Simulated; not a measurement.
# Electron bands of GdTl₃ by spin

GdTl₃ (space group Pm3̄m, No. 221), a = 4.690 Å. Calculated with the LDA+U functional (a plane-wave cutoff of 420 eV and 8 × 8 × 8 k-points). The cell of 4 atoms carries a moment of 7.22 μB. Zero is the Fermi level, the same for both spins.

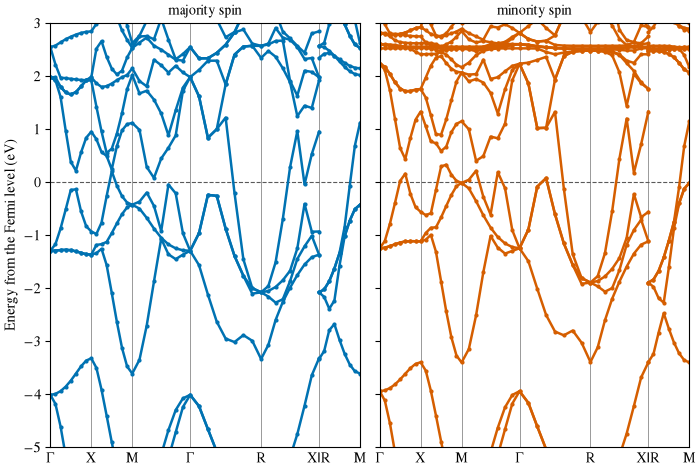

Two majority bands cross the Fermi level. Three minority bands cross the Fermi level. The bands are those of this one magnetic state; whether another order of the moments lies lower isn't tested here. No spin–orbit coupling is included, which for Tl changes the bands noticeably.

Run time: 39 s on 2 threads of Arm Neoverse V1, shared host (SCF, states at listed k-points, bands and DOS, LDA+U, spin-polarised, GdTl3, 4 atoms, k-mesh 8×8×8, cutoff 420 eV, dense mesh 10×10×10).
